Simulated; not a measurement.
# EuMg2Sb2: parallel and opposed starts

Aim: find out whether EuMg2Sb2 carries moments, and which collinear order costs least.

Program: an electronic-structure code. Level of theory: PBE with U = 6 eV on Eu f; plane-wave spin-polarised DFT, collinear, default PAW files, self-consistent single point. Results are calculated unless marked as measured.

**Measured values to reproduce.**

“A-type antiferromagnetic order in semiconducting EuMg2Sb2 single crystals” (2022, arxiv:2204.05261) reports for EuMg2Sb2, trigonal CaAl2Si2-type, by isothermal magnetization up to 5.5 T (flux-grown single crystal, 1.8 K): moment (saturation moment per Eu, both field directions) 7 ± 0.5 μB [field-induced saturation moment above the critical fields, not the zero-field ordered …].

Most raw output is cut from this account.

### Step 1. Set-up

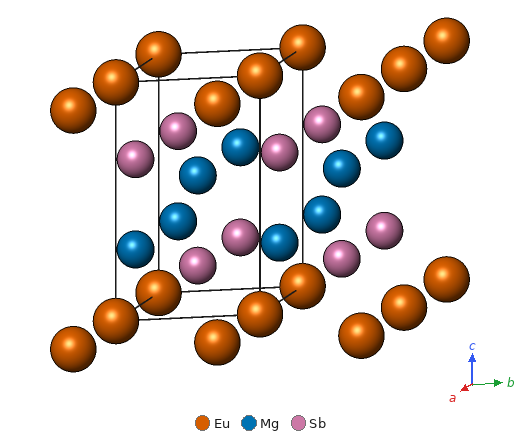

Start, viewed slightly off an axis; europium orange, magnesium blue, antimony pink. 2×2×1 cells are drawn. Some periodic images of atoms are drawn too.

As a file:

```cif
data_structure
_symmetry_space_group_name_H-M 'P 1'
_symmetry_Int_Tables_number 1
_cell_length_a 4.6950
_cell_length_b 4.6950
_cell_length_c 7.7240
_cell_angle_alpha 90.000
_cell_angle_beta 90.000
_cell_angle_gamma 120.000
_cell_volume 147.45
loop_
_atom_site_label
_atom_site_type_symbol
_atom_site_fract_x
_atom_site_fract_y
_atom_site_fract_z
_atom_site_occupancy
Eu1 Eu 0.00000 0.00000 0.00000 1
Mg2 Mg 0.33333 0.66667 0.63080 1
Mg3 Mg 0.66667 0.33333 0.36920 1
Sb4 Sb 0.66667 0.33333 0.74710 1
Sb5 Sb 0.33333 0.66667 0.25290 1
```

### Step 2. Run 1 (ferro +)

A self-consistent run from these starting moments shows which magnetic state they lead to.

All moments start parallel, the simplest order.

input.yaml reads:

```yaml
crystal:
  lattice:
    - [4.695, 0.0, 0.0]
    - [-2.3475, 4.0659892708, 0.0]
    - [0.0, 0.0, 7.724]
  atoms:
    - { symbol: Eu, position: [0.0, 0.0, 0.0], spin: 7.0 }
    - { symbol: Mg, position: [0.3333333333, 0.6666666667, 0.6308] }
    - { symbol: Mg, position: [0.6666666667, 0.3333333333, 0.3692] }
    - { symbol: Sb, position: [0.6666666667, 0.3333333333, 0.7471] }
    - { symbol: Sb, position: [0.3333333333, 0.6666666667, 0.2529] }
magnetization:
  spin_polarized: true
kpoints:
  mp_grid: { grid: [8, 8, 6] }
hamiltonian:
  xc: pbe
  hubbard: { sites: [{ species: Eu, l: f, u_eff: 6.0 }] }
scf:
  occupations: { method: fermi_dirac, width: 0.15 }
  lower_state_search: "off"
checkpoint:
  write: ground.run
  compress: false
  write_wavefunctions: false
  write_every: 100000
output:
  write_density: true
  write_potential: true
  elf: true
  volumetric_format: npy
```

Started as:

```
$ dft run input.yaml --threads 4 --pin off --max-ram 8192MiB --backend cpu --events-out ev --progress --plain --runs-dir out
```

Run time: 30 s. Hardware: 4 threads of Arm Neoverse V1, shared host; peak memory 0.9 GiB; 1.8 min of CPU time.

Site moment by atom:

| atom | site moment (μB) |
| --- | --- |
| Eu1 | 6.94 |
| Mg2 | -0.01 |
| Mg3 | -0.01 |
| Sb4 | -0.02 |
| Sb5 | -0.02 |

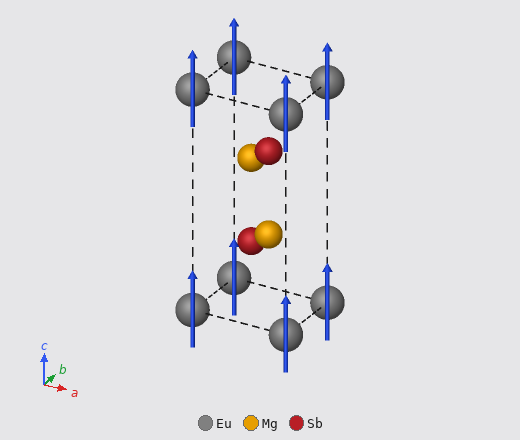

Site moment as arrows, the longest 6.94 μB. Up and down stand for the sign. Arrows give size and sign along the axis of quantisation, drawn up and down the page. Some periodic images of atoms are drawn too.

The run ends ferromagnetic, with moments up to 6.94 μB.

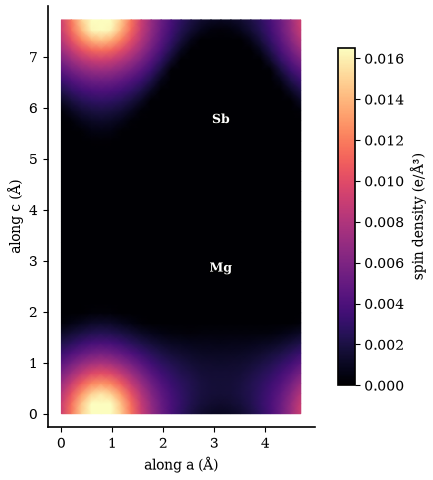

Spin density in the ac plane at fractional y = 0.333, with atoms of Mg and Sb within 0.2 Å of it.

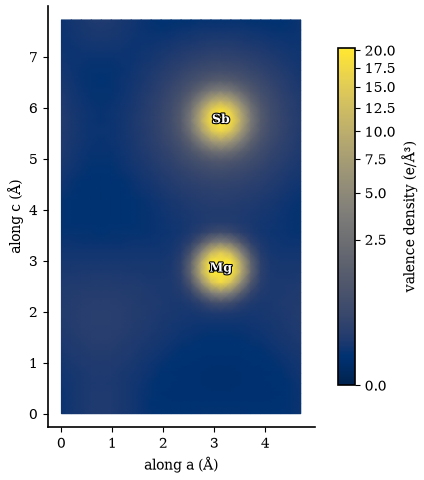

Valence density in the ac plane at fractional y = 0.333, with atoms of Mg and Sb within 0.2 Å of it. It is the smooth field of the valence electrons, not physical close to the nuclei. The colour scale is stretched toward low values.

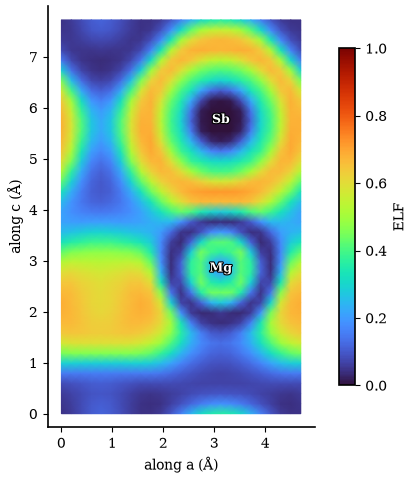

ELF in the ac plane at fractional y = 0.333, with atoms of Mg and Sb within 0.2 Å of it. It is the smooth field of the valence electrons, not physical close to the nuclei.

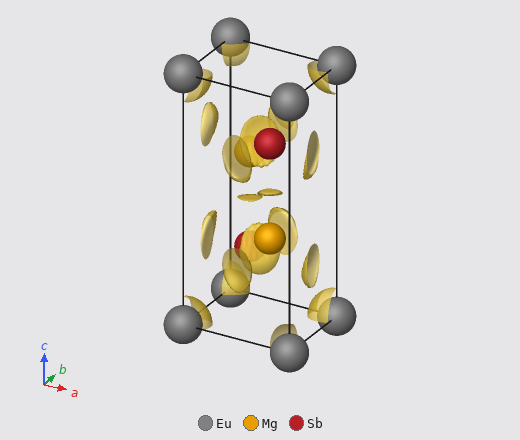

Surface of ELF = 0.72.

### Step 3. Order 2, typed as antiferro q=(0,1/2,0) +−

Wavevectors q are in fractions of the reciprocal vectors of the first cell as typed.

Now an order with opposed moments, at the same cutoff and smearing.

The cell is doubled to 10 atoms to hold this order.

input.yaml, the sections that differ from step 2:

```yaml
crystal:
  lattice:
    - [4.695, 0.0, 0.0]
    - [-4.695, 8.1319785416, 0.0]
    - [0.0, 0.0, 7.724]
  atoms:
    - { symbol: Eu, position: [0.0, 0.0, 0.0], spin: 7.0 }
    - { symbol: Eu, position: [0.0, 0.5, 0.0], spin: -7.0 }
    - { symbol: Mg, position: [0.3333333333, 0.3333333334, 0.6308] }
    - { symbol: Mg, position: [0.3333333333, 0.8333333333, 0.6308] }
    - { symbol: Mg, position: [0.6666666667, 0.1666666666, 0.3692] }
    - { symbol: Mg, position: [0.6666666667, 0.6666666666, 0.3692] }
    - { symbol: Sb, position: [0.6666666667, 0.1666666666, 0.7471] }
    - { symbol: Sb, position: [0.6666666667, 0.6666666666, 0.7471] }
    - { symbol: Sb, position: [0.3333333333, 0.3333333334, 0.2529] }
    - { symbol: Sb, position: [0.3333333333, 0.8333333333, 0.2529] }
kpoints:
  mp_grid: { grid: [8, 4, 6] }
# magnetization, hamiltonian, scf, checkpoint: as in step 2
# output: removed
```

Elapsed: 2.5 min, on 4 threads; peak memory 3 GiB; 9.8 min of CPU time.

Site moment by atom:

| atom | site moment (μB) |
| --- | --- |
| Eu1 | 6.95 |
| Eu2 | -6.95 |
| Mg3 | 0.00 |
| Mg4 | 0.00 |
| Mg5 | 0.00 |
| Mg6 | 0.00 |
| Sb7 | 0.00 |
| Sb8 | 0.00 |
| Sb9 | 0.00 |
| Sb10 | 0.00 |

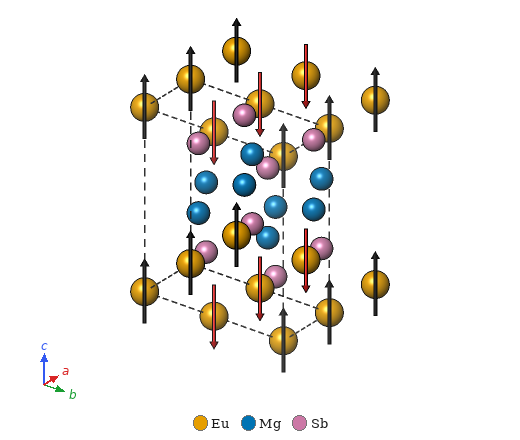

Site moment as arrows, the longest 6.95 μB. Up and down stand for the sign. Arrows give size and sign along the axis of quantisation, drawn up and down the page. The two directions have two colours. 2×1×1 cells are drawn. Some periodic images of atoms are drawn too.

The run ends antiferromagnetic, with moments up to 6.95 μB, 0.0714 meV an atom above the first run in free energy.

### Step 4. The states side by side

Lowest of the starts tried; no proof of the ground state. Ranking, by row:

| typed order | final state | order kept | energy over the lowest (meV an atom) | energy (meV a magnetic atom) | largest moment (μB) | net moment (μB a cell) | atoms |
| --- | --- | --- | --- | --- | --- | --- | --- |
| ferro + | ferromagnetic | yes | 0 | 0 | 6.942 | 7.002 | 5 |
| antiferro q=(0,1/2,0) +- | antiferromagnetic | yes | 0.071 | 0.357 | 6.945 | 0 | 10 |

### Step 5. Outcome

| Quantity | Value |
| --- | --- |
| lowest state found | ferromagnetic (typed ferro +) |
| largest site moment in that state | 6.94 μB |
| net moment a cell in that state | 7 μB |
| next state | antiferromagnetic, 0.357 meV a magnetic atom higher |

Of the runs that finished, the ferromagnetic state from the start «ferro +» lies lowest, with moments up to 6.94 μB, 0.36 meV a magnetic atom below the next, an antiferromagnetic state. The two lowest states lie so close that the mesh, the functional or spin–orbit coupling could swap them. The moments on Eu change by no more than 1 % between the orders, so they keep their size. The smearing matters: by the energies extrapolated to zero width, «antiferro q=(0,1/2,0) +−» would come first. These are free energies at a smearing of 0.15 eV; extrapolated to zero width the step to the next state is -0.0495 meV a magnetic atom.

**Limits.** Only 2 distinct end states were reached, which is no proof of the ground state: further patterns and wavevectors are not in the ranking. Computed site moments are spin alone, and a bulk measurement is set against the net moment of the parallel state; measured ones hold the orbital part as well. The cell is a database entry; whether it is the phase that this substance takes at low temperature was not checked, so the results belong to this structure alone. The program's own search for lower states was off in the run that this rests on. The 4f shell is half filled, so it carries no orbital moment to first order.

Comparison with the measured values:

| quantity | measured | PBE with U = 6 eV on Eu f |
| --- | --- | --- |
| moment (net of the parallel state, a Eu) (μB) | 7 | 7.00 (+0.0 %) |

Measured values from arxiv:2204.05261 (2022).

How well it matches: The moment matches within 0.05 %. No cell relaxation is part of this session.

[Logs and program files are shortened in this print: banners, set-up blocks, solver, clock and traceback lines can be left out without a mark of their own.]

[Logs are printed without paths, hosts, clocks, repeated set-up lines and the standing remarks that a program may print on its own settings, such as how far it seeks lower states.]

[Hosts, paths, dates, database ids (printed as entryN), source tags and the programs' standing remarks are cut or masked in the printed files.]

[Where a cell is said to come from a database of computed structures, the database is the Materials Project.]
